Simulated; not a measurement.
## Single-point calculation, with input and output: Li4Nb4O11 (charge +2)

System: Li4Nb4O11 (defect cell, 19 atoms in the cell, total charge +2).
Method: DFT LDA, scalar-relativistic, plane waves, PAW, PAW set soft_1, no spin polarisation.

The structure derives from an entry of the Crystallography Open Database. Figures and captions count atoms from 1; the log counts them from 0 in places.

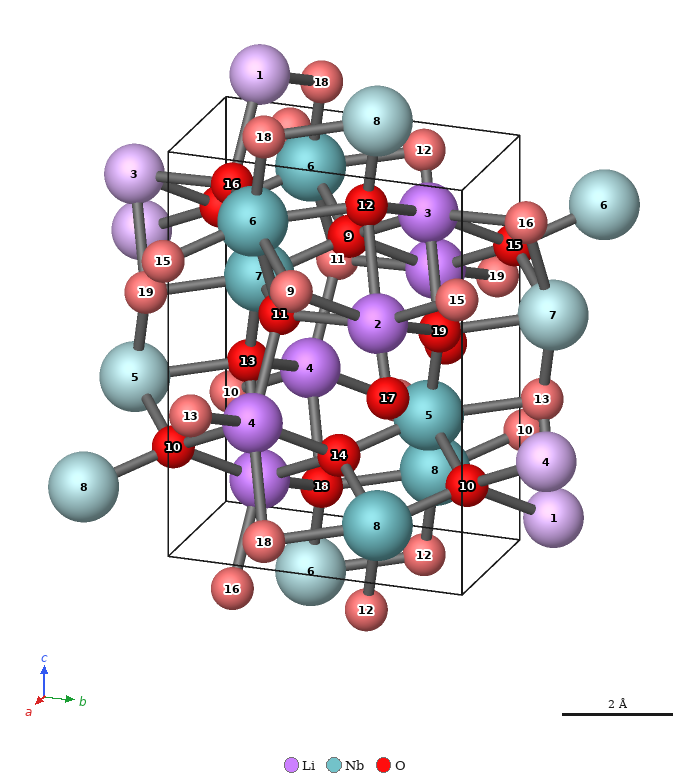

The structure as given in the input (ball-and-stick view of the cell of the calculation, seen slightly off an axis; neighbours outside the cell are drawn fainter; atoms are numbered from 1 in the order of the input).

### Input
```yaml
crystal:
  lattice:
    - [5.1452322996, 0.0, 0.0]
    - [0.0, -2.9706012532, 4.620239036]
    - [0.0, -5.9412025064, -4.620239036]
  atoms:
    - { symbol: Li, position: [0.5, 0.2133117699, 0.1433441151] }
    - { symbol: Li, position: [0.0, 0.7133117699, 0.6433441151] }
    - { symbol: Li, position: [0.5, 0.7866882301, 0.8566558849] }
    - { symbol: Li, position: [0.0, 0.2866882301, 0.3566558849] }
    - { symbol: Nb, position: [0.5, 0.7881012484, 0.3559493758] }
    - { symbol: Nb, position: [0.0, 0.2881012484, 0.8559493758] }
    - { symbol: Nb, position: [0.5, 0.2118987516, 0.6440506242] }
    - { symbol: Nb, position: [0.0, 0.7118987516, 0.1440506242] }
    - { symbol: O, position: [0.3018964729, 0.4783352707, 0.7416321758] }
    - { symbol: O, position: [0.8018964729, 0.9783352707, 0.2416321758] }
    - { symbol: O, position: [0.8298515747, 0.3465872231, 0.6098841282] }
    - { symbol: O, position: [0.8682519525, 0.648483696, 0.9117806011] }
    - { symbol: O, position: [0.3682519525, 0.148483696, 0.4117806011] }
    - { symbol: O, position: [0.6981035271, 0.5216647293, 0.2583678242] }
    - { symbol: O, position: [0.1981035271, 0.0216647293, 0.7583678242] }
    - { symbol: O, position: [0.6701484253, 0.1534127769, 0.8901158718] }
    - { symbol: O, position: [0.0542694847, 0.7584211942, 0.470862213] }
    - { symbol: O, position: [0.1317480475, 0.351516304, 0.0882193989] }
    - { symbol: O, position: [0.6317480475, 0.851516304, 0.5882193989] }
total_charge: 2
basis:
  ecutwfc: 420
kpoints:
  mp_grid: { grid: [4, 4, 4] }
hamiltonian:
  xc: lda
  pseudopotentials: { kind: paw, paw: { folder: soft_1 } }
scf:
  occupations: { method: gaussian, width: 0.05 }
output:
  forces: true
  stress: true
  eigenvalues: true
  write_density: true
  write_potential: true
  elf: true
  volumetric_format: npy
```

Hardware: 4 threads of Arm Neoverse N1, 98 GiB of memory available, shared host.

Run as:
```bash
dft run input.yaml --threads 4 --pin off --max-ram 8192MiB --backend cpu --events-out ev --progress --plain --runs-dir out
```

### Log
```
Warning: [file] the record states the generating functional pbe (its physics header spells it `PBE`), which answers neither for hamiltonian.xc's functional nor for the lda family's — results may be inconsistent (PPs are generated against a specific XC)
Warning: [file] the record states the generating functional pbe (its physics header spells it `PBE`), which answers neither for hamiltonian.xc's functional nor for the lda family's — results may be inconsistent (PPs are generated against a specific XC)
Warning: [file] the record states the generating functional pbe (its physics header spells it `PBE`), which answers neither for hamiltonian.xc's functional nor for the lda family's — results may be inconsistent (PPs are generated against a specific XC)
Engine: dft, aarch64-unknown-linux-gnu
Pseudopotentials: kind: paw
Pseudopotential: Li, paw, valence charge 3, recommended cutoff 420 eV (normal), [file]
Pseudopotential: Nb, paw, valence charge 13, recommended cutoff 420 eV (normal), [file]
Pseudopotential: O, paw, valence charge 6, recommended cutoff 420 eV (normal), [file]
Functional definition: SPW92
  exchange = slater_x
  correlation = pw_c
Crystal: 19 atoms, lattice volume = 211.853 Å³
Basis set: ecut = 420 eV, 4147 PW (Γ)
Bands: 83, of which v1, the nominal top of the filled ones, is band 64 counted from 1 (63 counted from 0)
Symmetry: 1 space group operations
Space group: P1 (ITA 1), of the structure as read, at distance tolerance 6.0e-5 Å
k-points: 36 of 64 (time reversal used)
Non-local potential: Li, projectors of the file, l = 0: 3, l = 1: 2, l = 2: 1
Non-local potential: Nb, projectors of the file, l = 0: 3, l = 1: 2, l = 2: 2, l = 3: 1
Non-local potential: O, projectors of the file, l = 0: 2, l = 1: 2, l = 2: 1
PAW form: soft (Blöchl's): semilocal exchange-correlation on the pseudo side does not see the compensation charge
PAW frozen core: Nb, regenerated for the run's functional, and the local potential with it (the file was generated under x = pbe(κ = 0.804, μ = 0.2195149727645171), c = pbe(β = 0.06672455060314922))
PAW frozen core: O, regenerated for the run's functional, and the local potential with it (the file was generated under x = pbe(κ = 0.804, μ = 0.2195149727645171), c = pbe(β = 0.06672455060314922))
PAW one-centre angular grid: Li, 110 points (default); XC on 64 Gauss nodes
PAW one-centre angular grid: Nb, 590 points (default); XC on 64 Gauss nodes
PAW one-centre angular grid: O, 110 points (default); XC on 64 Gauss nodes
Initial density: superposition of atomic densities (chi_scale 0.1, normalization cell, long waves kept (reshape's long-wave potential 0.34 eV rms))
Initial wavefunctions: pseudopotential atomic-orbital guess
Functional: x = slater, c = lda
SCF iter   1: F=—  HF=-24720.351936 eV  |F-HF|=—  |Δ(HF+E_count)|=         —  Δρ=9.69e-2  dr2=2.22e1  ethr=3.10e-3  ⟨swp⟩=5.0  Hψ=10500  notcnv=0  defer=188
preconditioner: auto → Resta (q_TF=auto, 2.509 Å⁻¹)  ε∞=5.6  [insulator: Δε(μ)=1.941 eV  Ē_g=11.188 eV  σ=0.050 eV  W_gap=1.00  n_scr=50 (ndim 8)  ℏωp=23.9 eV  f_vac=0.000  D(μ)=0.00/eV (n_scr^D=0)  ε∞_Penn≈5.6]
SCF iter   2: F=—  HF=-24716.532523 eV  |F-HF|=—  |Δ(HF+E_count)|=    3.82e0  Δρ=4.31e-2  dr2=4.80e0  ethr=3.10e-3  ⟨swp⟩=2.1  Hψ=4920  notcnv=0  defer=522
SCF iter   3: F=—  HF=-24715.521231 eV  |F-HF|=—  |Δ(HF+E_count)|=    1.01e0  Δρ=1.69e-2  dr2=6.69e-1  ethr=3.10e-3  ⟨swp⟩=2.4  Hψ=3721  notcnv=0  defer=522
SCF iter   4: F=—  HF=-24715.467323 eV  |F-HF|=—  |Δ(HF+E_count)|=   5.39e-2  Δρ=6.56e-3  dr2=9.55e-2  ethr=5.23e-4  ⟨swp⟩=2.7  Hψ=3754  notcnv=0  defer=444
SCF iter   5: F=—  HF=-24715.455326 eV  |F-HF|=—  |Δ(HF+E_count)|=   1.20e-2  Δρ=2.39e-3  dr2=1.91e-2  ethr=7.46e-5  ⟨swp⟩=1.0  Hψ=2544  notcnv=0  defer=444
SCF iter   6: F=—  HF=-24715.452528 eV  |F-HF|=—  |Δ(HF+E_count)|=   2.80e-3  Δρ=8.75e-4  dr2=2.80e-3  ethr=1.49e-5  ⟨swp⟩=1.5  Hψ=2859  notcnv=0  defer=444
SCF iter   7: F=—  HF=-24715.452264 eV  |F-HF|=—  |Δ(HF+E_count)|=   2.63e-4  Δρ=1.86e-4  dr2=1.06e-4  ethr=2.19e-6  ⟨swp⟩=1.9  Hψ=3472  notcnv=0  defer=444
SCF iter   8: F=—  HF=-24715.452257 eV  |F-HF|=—  |Δ(HF+E_count)|=   7.25e-6  Δρ=4.71e-5  dr2=7.20e-6  ethr=8.27e-8  ⟨swp⟩=2.3  Hψ=3891  notcnv=0  defer=444
SCF iter   9: F=—  HF=-24715.452391 eV  |F-HF|=—  |Δ(HF+E_count)|=   1.34e-4  Δρ=1.38e-5  dr2=5.91e-7  ethr=5.62e-9  ⟨swp⟩=2.3  Hψ=4373  notcnv=0  defer=444
SCF iter  10: F=-24715.452391 eV  HF=-24715.452391 eV  |F-HF|=4.05e-8  |Δ(HF+E_count)|=   4.61e-8  Δρ=4.62e-6  dr2=6.37e-8  ethr=7.81e-11  ⟨swp⟩=15.5  Hψ=21653  notcnv=0
SCF 1 converged in 10 iterations: F = -24715.452391 eV  dr2 = 6.37e-8
  greatest PAW one-centre occupation: 1.001 electrons in one spin orbital (limit 2), on the Li atom at site 1 (counted from 0), in its partial waves of l = 0
```

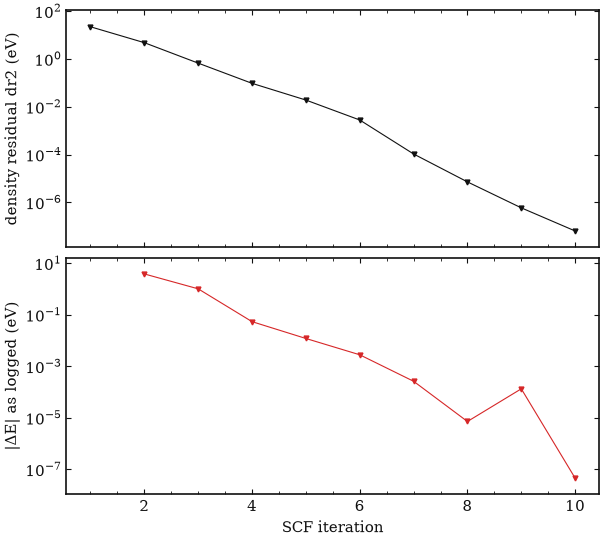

Convergence of the self-consistent field: density residual dr2 and size of the energy change against the SCF iteration. The residual falls at every step.

```
SCF converged after 10 iterations
Free energy (F): -24715.452391 eV
Harris-Foulkes:  -24715.452391 eV  (|F-HF|=4.05e-8)
Internal energy: -24715.452344 eV  (E = F + TS)
E sigma→0 (E₀):  -24715.452367 eV
Entropy (-TS):   -0.000047 eV (-0.002 meV/atom)
Fermi energy:    7.677727 eV
--- Per-component energies (eV) ---
  E_band       = -1127.768269
  E_kinetic    = 3364.456052
  E_local      = -8843.832998  (includes V_loc(G=0)·N_el)
  E_nonlocal   = 894.880442
  E_hartree    = 3146.676672
  E_xc         = -1448.226909
  E_vxc        = -1816.326195  (∫ρ·V_xc dr)
  E_paw        = -13636.368594  (= ΣΔE_a)
  E_vpaw       = -1020.307154  (= ΣTr[D̂ρ^β])
  E_aug_tail   = 0.009853  (compensation charges beyond the density's cutoff)
  E_ewald      = -8195.815772
  E_core_change = 2.768911  (= ΣΔE_core)
  E_smearing   = -0.000047  (= −TS)
  E_closure    = 0.000000  (closes the sum)
  E_deformation_potential = 34.175448  (in the stress; not in F)
  Σ components = -24715.452391   (vs F -24715.452391, Δ=0.00e0)
--- Forces (eV/Å), atoms counted from 1 ---
  atom   1  Li     0.35940271    -0.36442178     0.68560909
  atom   2  Li    -1.49841322    -5.29019828    -5.74370693
  atom   3  Li     0.29378643     0.93566148     0.53963188
  atom   4  Li    -0.10530789    -0.38530289    -0.46289075
  atom   5  Nb     0.46009700    -6.20254227    -1.99362651
  atom   6  Nb    -0.03337786     2.70311733     0.68279097
  atom   7  Nb    -0.10872098    -1.29380067     0.33344135
  atom   8  Nb    -3.92904345     0.15111771    -2.06142216
  atom   9  O      0.03833380    -0.25167788    -0.13961688
  atom  10  O     -1.46536256     1.21330838    -0.27166627
  atom  11  O     -0.11131032    -0.21258914    -0.42775600
  atom  12  O      0.54722836    -2.22892267    -0.32878031
  atom  13  O      0.26121035     2.11279524     0.49570679
  atom  14  O      0.24582091     0.50237327     1.41486782
  atom  15  O      0.14594307    -0.95512559    -0.51870601
  atom  16  O     -0.21280790    -0.02591951    -0.42280628
  atom  17  O      5.81174212     9.74657429     7.72788774
  atom  18  O      0.69137174    -2.60005329     0.08259726
  atom  19  O     -1.39057823     2.44555933     0.40842667
  max |Σ_I F_I| component: 4.69e-5 eV/Å
--- Stress (GPa, compression-positive) ---
        1.084207      -1.470484      -1.639624
       -1.470485       0.501582       2.300797
       -1.639623       2.300799       6.645623
  P = ⅓ Tr σ = 2.7438 GPa (27.438 kbar)
--- Band table (eV; the first three rows and the last of 36) ---
  k-point 0: bands = ["-48.3585", "-48.0450", "-46.9504", "-46.7614", "-34.9243", "-34.8855", "-34.3588", "-32.9040", "-24.7756", "-24.6338", "-24.5058", "-24.3874", "-24.2402", "-24.0092", "-23.5589", "-23.3981", "-23.2207", "-23.1485", "-22.9765", "-22.9352", "-10.3330", "-9.8702", "-9.7625", "-9.4934", "-9.3773", "-9.1624", "-8.6848", "-8.6493", "-8.3184", "-8.0887", "-7.3017", "1.8996", "2.1875", "2.3603", "2.4780", "2.5676", "2.7352", "2.8355", "3.1171", "3.1369", "3.4041", "3.4244", "3.5611", "3.6402", "3.8707", "4.1768", "4.3869", "4.5739", "4.6182", "4.8432", "4.9858", "5.0753", "5.2578", "5.4630", "5.6290", "5.6863", "5.8417", "6.0741", "6.1971", "6.3016", "6.5012", "6.7012", "7.2908", "7.4760", "7.9230", "8.9034", "9.4181", "9.4909", "10.3650", "10.4257", "10.6558", "11.3246", "11.4295", "11.6309", "11.8367", "11.9516", "12.0953", "12.1550", "12.4475", "13.6280", "14.1080", "14.7835", "14.9721"]
  k-point 1: bands = ["-48.3585", "-48.0450", "-46.9504", "-46.7614", "-34.9243", "-34.8855", "-34.3588", "-32.9040", "-24.7755", "-24.6339", "-24.5060", "-24.3875", "-24.2400", "-24.0094", "-23.5586", "-23.3977", "-23.2213", "-23.1484", "-22.9763", "-22.9352", "-10.2926", "-9.9196", "-9.7611", "-9.5158", "-9.3778", "-9.1602", "-8.6738", "-8.6402", "-8.3173", "-8.0859", "-7.2920", "1.9245", "2.2148", "2.3396", "2.4861", "2.5567", "2.7440", "2.8509", "3.0456", "3.1624", "3.2651", "3.3875", "3.5953", "3.6728", "3.9175", "4.1567", "4.3116", "4.5260", "4.6765", "4.8908", "5.0973", "5.1764", "5.2992", "5.3947", "5.5933", "5.6577", "5.8114", "6.0009", "6.1776", "6.3818", "6.5245", "6.6963", "7.2697", "7.4924", "7.9234", "8.9146", "9.4008", "9.4997", "10.3596", "10.4133", "10.6950", "11.3258", "11.4571", "11.6104", "11.8549", "11.9139", "12.0300", "12.2431", "12.4934", "13.5655", "14.1068", "14.7493", "14.9496"]
  k-point 2: bands = ["-48.3585", "-48.0450", "-46.9504", "-46.7614", "-34.9243", "-34.8855", "-34.3588", "-32.9040", "-24.7753", "-24.6340", "-24.5061", "-24.3875", "-24.2398", "-24.0095", "-23.5584", "-23.3974", "-23.2220", "-23.1484", "-22.9762", "-22.9353", "-10.2363", "-9.9869", "-9.7601", "-9.5307", "-9.3814", "-9.1594", "-8.6654", "-8.6295", "-8.3159", "-8.0832", "-7.2824", "1.9628", "2.1842", "2.3192", "2.5489", "2.6222", "2.7329", "2.9172", "2.9538", "3.0442", "3.0792", "3.5120", "3.6435", "3.7163", "3.7937", "4.1709", "4.3062", "4.5041", "4.8135", "4.9742", "5.0324", "5.1615", "5.4046", "5.4392", "5.4906", "5.7154", "5.7431", "5.9306", "6.1513", "6.3810", "6.5886", "6.7036", "7.2460", "7.5095", "7.9276", "8.9271", "9.3765", "9.5193", "10.3187", "10.4253", "10.7407", "11.3469", "11.4387", "11.6149", "11.8738", "11.8829", "11.9934", "12.3001", "12.5372", "13.5038", "14.1008", "14.7187", "14.9855"]
  k-point 35: bands = ["-48.3558", "-48.0478", "-46.9444", "-46.7676", "-34.9243", "-34.8855", "-34.3588", "-32.9040", "-24.7784", "-24.6482", "-24.4803", "-24.3695", "-24.2483", "-24.0357", "-23.5078", "-23.4770", "-23.1942", "-23.0656", "-23.0449", "-22.9478", "-10.0195", "-9.9254", "-9.6197", "-9.5073", "-9.4330", "-9.2188", "-8.7993", "-8.7629", "-8.2608", "-8.1728", "-7.3079", "2.0049", "2.1787", "2.2973", "2.3774", "2.5008", "2.7685", "2.8536", "2.9378", "3.1974", "3.2568", "3.4162", "3.6795", "3.8673", "3.8986", "3.9748", "4.1927", "4.6416", "4.8261", "4.8652", "4.9703", "5.2889", "5.3451", "5.4038", "5.4705", "5.5452", "5.8255", "5.9637", "6.1162", "6.4447", "6.4876", "6.6300", "7.3128", "7.3837", "7.8526", "8.9284", "9.4411", "9.7163", "10.1736", "10.5177", "10.6175", "11.0295", "11.4279", "11.4987", "11.7994", "11.9416", "12.1100", "12.3447", "12.5542", "13.5477", "14.4443", "15.0644", "15.2350"]
```

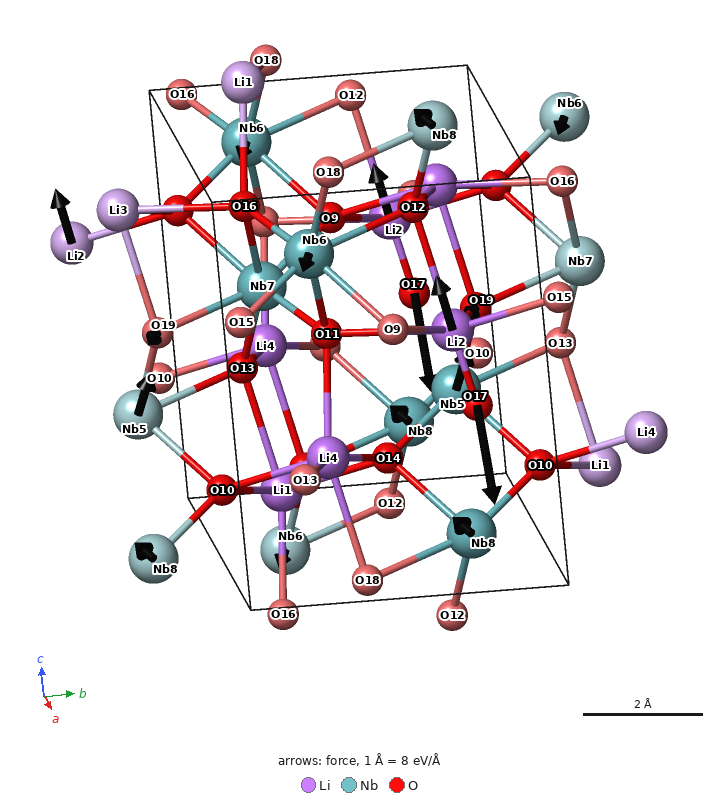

Forces on the atoms as black arrows (ball-and-stick view of the cell of the calculation, seen at an oblique angle; neighbours outside the cell are drawn fainter; atoms are numbered from 1 in the order of the input); the smallest are left out. The largest act on O17 (13.73 eV/Å); Li2 (7.95 eV/Å); Nb5 (6.53 eV/Å); Nb8 (4.44 eV/Å). The geometry is not a stationary point of this energy.

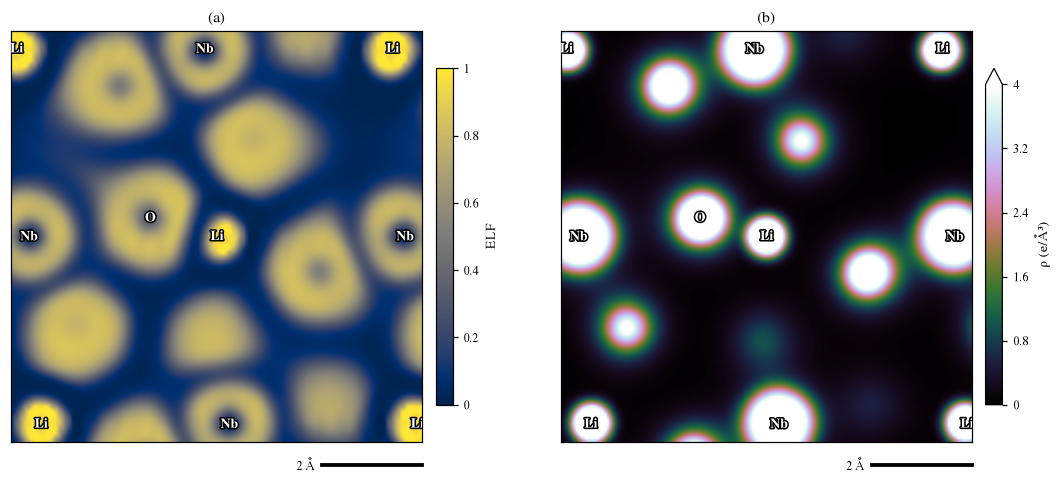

(a) ELF; (b) valence pseudo-density on the (11̄0) plane of the calculation cell. The section cuts through Li, Nb and O sites. Li–O (1.37 Å): ρ at the midpoint is about 1.4 e/Å³; the ELF is about 0.65 at the midpoint. Away from the nuclei the density in this plane falls to 0.02 e/Å³ at its lowest. The strong features right at Li and Nb lie inside the PAW spheres (semicore, d or f shells) and say nothing about bonding. Core electrons are frozen (PAW), so the fields are smoothed inside the atomic spheres.

### Summary

| quantity | value |
| --- | --- |
| outcome | converged |
| electrons treated | 128 |
| free energy | −24715.4524 eV |
| Fermi energy | 7.678 eV |
| gap on the k-point mesh | 0.19 eV |
| pressure | 2.74 GPa |
| largest force (length of the vector) | 13.729 eV/Å |
| wall time | 44 s (CPU time 2.8 min) |
| peak memory | 0.88 GiB |

### Remarks

Warnings of the run: the PAW datasets were made with another functional.
